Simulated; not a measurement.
**GaN (P6_3mc):Ga_N, thermodynamic levels from a 72-atom cell**

Aim: at which Fermi levels does Ga_N in GaN (P6_3mc) change its charge? The model is a cell of 72 host atoms with 1 N taken out and 1 Ga put in.

Main program and level: unnamed code; place-levels on r2SCAN runs: charge-transition levels and formation energies with image-charge correction and potential alignment at the atomic sites; PAW set soft_1.

Experimental background.

“Momentum selectivity and anisotropy effects in the nitrogen K-edge resonant inelastic X-ray scattering from GaN” (2004, arxiv:cond-mat/0412304) quotes from earlier work for GaN, wurtzite (quoted literature value, sample not specified): band gap (experimental optical band gap (direct, Gamma)) 3.4 eV [Rounded literature optical gap quoted in passing for comparison with the calculation …].

### 1. Starting point

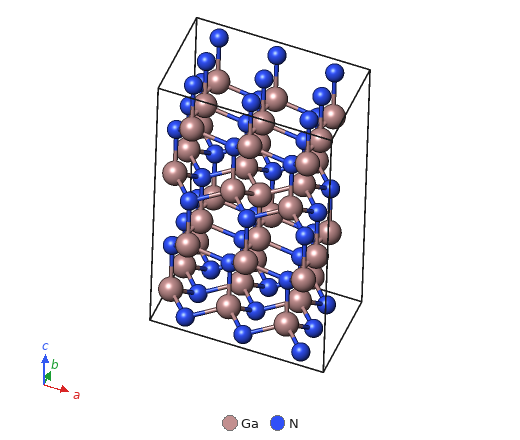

Start, viewed slightly off an axis; gallium pink, nitrogen blue. Some periodic images of atoms are drawn too.

The cell holds 72 atoms: 37 Ga and 35 N. Its edges and angles: a = 9.550 Å, b = 9.550 Å, c = 10.368 Å, α = 90.0°, β = 90.0°, γ = 120.0°. It derives from GaN (space group P6_3mc). Nearest the centre at fractional (0.556, 0.444, 0.438): Ga35 at 0.00 Å, Ga26 at 1.95 Å, Ga58 at 1.95 Å, Ga34 at 1.95 Å, Ga33 at 1.95 Å, N28 at 3.18 Å, N32 at 3.18 Å, N60 at 3.18 Å.

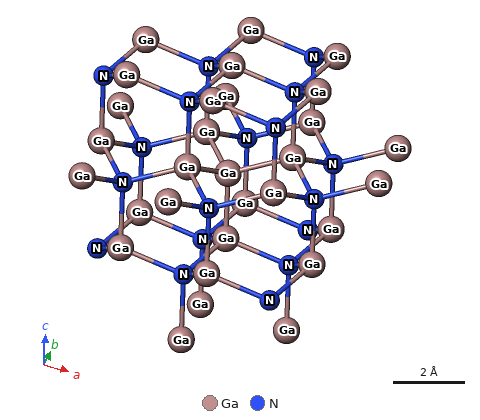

The atoms within 5 Å of the centre.

Structure file:

```xyz
72
Lattice="9.5498 0.0000 0.0000 -4.7749 8.2704 0.0000 0.0000 0.0000 10.3677" Properties=species:S:1:pos:R:3 pbc="T T T"
Ga    1.5916    0.9189    2.5873
Ga    0.0000    1.8379    5.1792
N     1.5916    0.9189    4.5405
N     0.0000    1.8379    1.9486
Ga    1.5916    0.9189    7.7711
Ga    0.0000    1.8379   10.3630
N     1.5916    0.9189    9.7243
N     0.0000    1.8379    7.1324
Ga    0.0000    3.6757    2.5873
Ga   -1.5916    4.5947    5.1792
N     0.0000    3.6757    4.5405
N    -1.5916    4.5947    1.9486
Ga    0.0000    3.6757    7.7711
Ga   -1.5916    4.5947   10.3630
N     0.0000    3.6757    9.7243
N    -1.5916    4.5947    7.1324
Ga   -1.5916    6.4325    2.5873
Ga   -3.1833    7.3515    5.1792
N    -1.5916    6.4325    4.5405
N    -3.1833    7.3515    1.9486
Ga   -1.5916    6.4325    7.7711
Ga   -3.1833    7.3515   10.3630
N    -1.5916    6.4325    9.7243
N    -3.1833    7.3515    7.1324
Ga    4.7749    0.9189    2.5873
Ga    3.1833    1.8379    5.1792
N     4.7749    0.9189    4.5405
N     3.1833    1.8379    1.9486
Ga    4.7749    0.9189    7.7711
Ga    3.1833    1.8379   10.3630
N     4.7749    0.9189    9.7243
N     3.1833    1.8379    7.1324
Ga    3.1833    3.6757    2.5873
Ga    1.5916    4.5947    5.1792
Ga    3.1833    3.6757    4.5405
N     1.5916    4.5947    1.9486
Ga    3.1833    3.6757    7.7711
Ga    1.5916    4.5947   10.3630
N     3.1833    3.6757    9.7243
N     1.5916    4.5947    7.1324
Ga    1.5916    6.4325    2.5873
Ga    0.0000    7.3515    5.1792
N     1.5916    6.4325    4.5405
N     0.0000    7.3515    1.9486
Ga    1.5916    6.4325    7.7711
Ga    0.0000    7.3515   10.3630
N     1.5916    6.4325    9.7243
N     0.0000    7.3515    7.1324
Ga    7.9582    0.9189    2.5873
Ga    6.3665    1.8379    5.1792
N     7.9582    0.9189    4.5405
N     6.3665    1.8379    1.9486
Ga    7.9582    0.9189    7.7711
Ga    6.3665    1.8379   10.3630
N     7.9582    0.9189    9.7243
N     6.3665    1.8379    7.1324
Ga    6.3665    3.6757    2.5873
Ga    4.7749    4.5947    5.1792
N     6.3665    3.6757    4.5405
N     4.7749    4.5947    1.9486
Ga    6.3665    3.6757    7.7711
Ga    4.7749    4.5947   10.3630
N     6.3665    3.6757    9.7243
N     4.7749    4.5947    7.1324
Ga    4.7749    6.4325    2.5873
Ga    3.1833    7.3515    5.1792
N     4.7749    6.4325    4.5405
N     3.1833    7.3515    1.9486
Ga    4.7749    6.4325    7.7711
Ga    3.1833    7.3515   10.3630
N     4.7749    6.4325    9.7243
N     3.1833    7.3515    7.1324
```

The host's dielectric constants go in as inputs: (5.83, 5.83, 6.02) for the electrons alone, (10.10, 10.10, 11.19) with the ions, computed on the host (DFPT, PBEsol, on the r2SCAN cell), and a cell off the functional's own equilibrium shifts the ionic part.

The cell's shortest repeat is 9.5 Å.

### 2. The runs of each charge state

A transition level is the Fermi level at which two charge states cost the same, so each charge needs its own total energy, at its own relaxed structure.

Random displacements of about 0.05 Å break the site symmetry at the start, so that the relaxation can reach a distorted minimum if there is one. Forces are taken at one point at (¼, ¼, ¼). The cell holds 2 electrons more than the neutral one, with a uniform background that keeps it neutral on the whole.

The sampling was tested on the host first: at the k-points planned (1x1x1 shifted 0.25 0.25 0.25) its energy lies -0.023 eV an atom from the dense-mesh value, a large miss, so this sampling is coarse for the host.

One state's input; the others differ in charge, spin, start and seed, and in occupations where the table says so.

qm2.relax/input.yaml reads:

```yaml
crystal:
  lattice:
    - [3.18327254, 0.0, 0.0]
    - [-1.59163627, 2.75679489, 0.0]
    - [0.0, 0.0, 5.18383161]
  atoms:
    - { symbol: Ga, position: [0.66666667, 0.33333333, 0.49910624] }
    - { symbol: Ga, position: [0.33333333, 0.66666667, 0.99910624] }
    - { symbol: "N", position: [0.66666667, 0.33333333, 0.87589376] }
    - { symbol: "N", position: [0.33333333, 0.66666667, 0.37589376] }
  supercell: [3, 3, 2]
  defects: [{ substitution: { at: 34, symbol: Ga } }]
total_charge: -2
basis:
  ecutwfc: 500
  xc_grid: 2
hamiltonian:
  xc: r2scan
  pseudopotentials: { kind: paw, paw: { folder: soft_1 } }
kpoints:
  mp_grid: { grid: [1, 1, 1], shift: [0.25, 0.25, 0.25] }
scf:
  occupations: { method: fixed }
  max_iter: 80
output:
  forces: true
  charged_corrections: { epsilon: [5.83, 5.83, 6.02], static_epsilon: [10.1, 10.1, 11.19] }
relax:
  f_tol: 0.02
  max_steps: 80
  random_displacement: { amplitude: 0.05, seed: 7074 }
checkpoint:
  write: "../qm2.relax.run"
  compress: false
  write_wavefunctions: true
  write_every: 100000
```

Launch:

```console
dft run input.yaml --threads 4 --pin off --max-ram 15073MiB --backend cpu --events-out ev --progress --plain --runs-dir out
```

Defect states can disperse in a cell of this size, so the energy is taken again at a 2×2×2 shifted mesh, on the relaxed structure.

The run of this state that the levels use, under r2SCAN:

qm2.point/input.yaml reads:

```yaml
crystal:
  checkpoint: "../qm2.relax.run"
  host: checkpoint
total_charge: -2
basis:
  ecutwfc: 500
  xc_grid: 2
hamiltonian:
  xc: r2scan
  pseudopotentials: { kind: paw, paw: { folder: soft_1 } }
kpoints:
  mp_grid: { grid: [2, 2, 2], shift: [0.5, 0.5, 0.5] }
scf:
  occupations: { method: fermi_dirac, width: 0.01 }
  max_iter: 80
output:
  forces: true
  eigenvalues: true
  charged_corrections:
    epsilon: [5.83, 5.83, 6.02]
    static_epsilon: [10.1, 10.1, 11.19]
    defect_position: [0.555556, 0.444444, 0.437947]
  eigenstates: { localisation: true }
  populations: true
  band_densities: [{ bands: [v1, v1] }, { bands: [c1, c1] }]
  write_density: true
  write_potential: true
  volumetric_format: npy
checkpoint:
  read: "../qm2.relax.run"
  write: "../qm2.point.run"
  compress: false
  write_wavefunctions: false
  write_every: 100000
```

Relaxations under r2SCAN at one point at (¼, ¼, ¼); times on 4 threads of Arm Neoverse V2, shared host:

```
charge  moment (μB)  occupations    outcome  steps  largest displacement against the far atoms (Å)     time
    −2            0        fixed  converged      8                                            0.27  3.6 min
    −1            1        fixed  converged      9                                            0.32   10 min
     0            0        fixed  converged      8                                            0.40  4.3 min
    +1            1        fixed  converged      8                                            0.46   10 min
    +2            0        fixed  converged      9                                            0.65  4.4 min
     0            2        fixed  converged     11                                            0.38   14 min
    +2            2        fixed  converged     11                                            0.53   14 min
```

Single points under r2SCAN at a 2×2×2 shifted mesh; times on 4 threads of Arm Neoverse V2, shared host:

```
charge  moment (μB)  occupations    outcome     time
    −2            0  fermi-dirac  converged    3 min
    −1            1  fermi-dirac  converged    8 min
     0            0  fermi-dirac  converged  2.9 min
    +1            1  fermi-dirac  converged  7.6 min
    +2            0  fermi-dirac  converged    3 min
     0            2  fermi-dirac  converged  8.1 min
    +2            2  fermi-dirac  converged  8.2 min
```

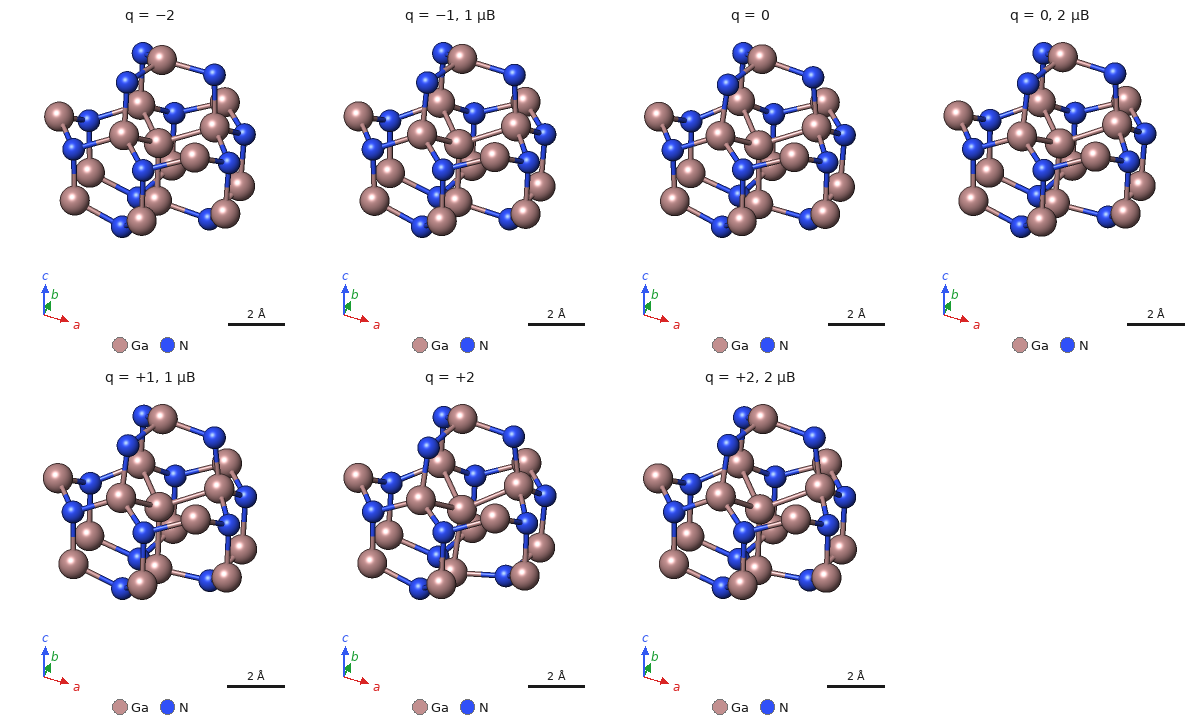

The structures near the centre after relaxation with r2SCAN, by charge.

Distances (Å) from Ga35 to the nearest atoms after relaxation with r2SCAN:

```
charge  moment (μB)       1.       2.       3.       4.       5.      6.
    −2            0  Ga 2.15  Ga 2.16  Ga 2.16  Ga 2.17  Ga 3.15  N 3.26
    −1            1  Ga 2.18  Ga 2.19  Ga 2.19  Ga 2.23   N 3.21  N 3.21
     0            0  Ga 2.21  Ga 2.23  Ga 2.24  Ga 2.26   N 3.09  N 3.17
     0            2  Ga 2.22  Ga 2.24  Ga 2.24  Ga 2.26   N 3.18  N 3.20
    +1            1  Ga 2.27  Ga 2.29  Ga 2.30  Ga 2.32   N 3.17  N 3.20
    +2            0  Ga 2.27  Ga 2.33  Ga 2.38  Ga 2.45   N 2.89  N 3.06
    +2            2  Ga 2.32  Ga 2.34  Ga 2.34  Ga 2.46   N 3.13  N 3.13
```

[end of part 1 of 3]

[Logs are printed without paths, hosts, clocks, repeated set-up lines and the standing remarks that a program may print on its own settings, such as how far it seeks lower states.]

[Hosts, paths, dates, database ids (printed as entryN), source tags and the programs' standing remarks are cut or masked in the printed files.]

[Where a table of states has a column of steps, it counts the stored structures, which are thinned; the runs took as many ionic steps or more.]

[A defect's name tells the site on which it was built; relaxed atoms can leave that site.]

[For some hosts the program warned that the k-mesh of the response run may be too coarse for force constants and the static dielectric constant; such warnings are not shown here.]
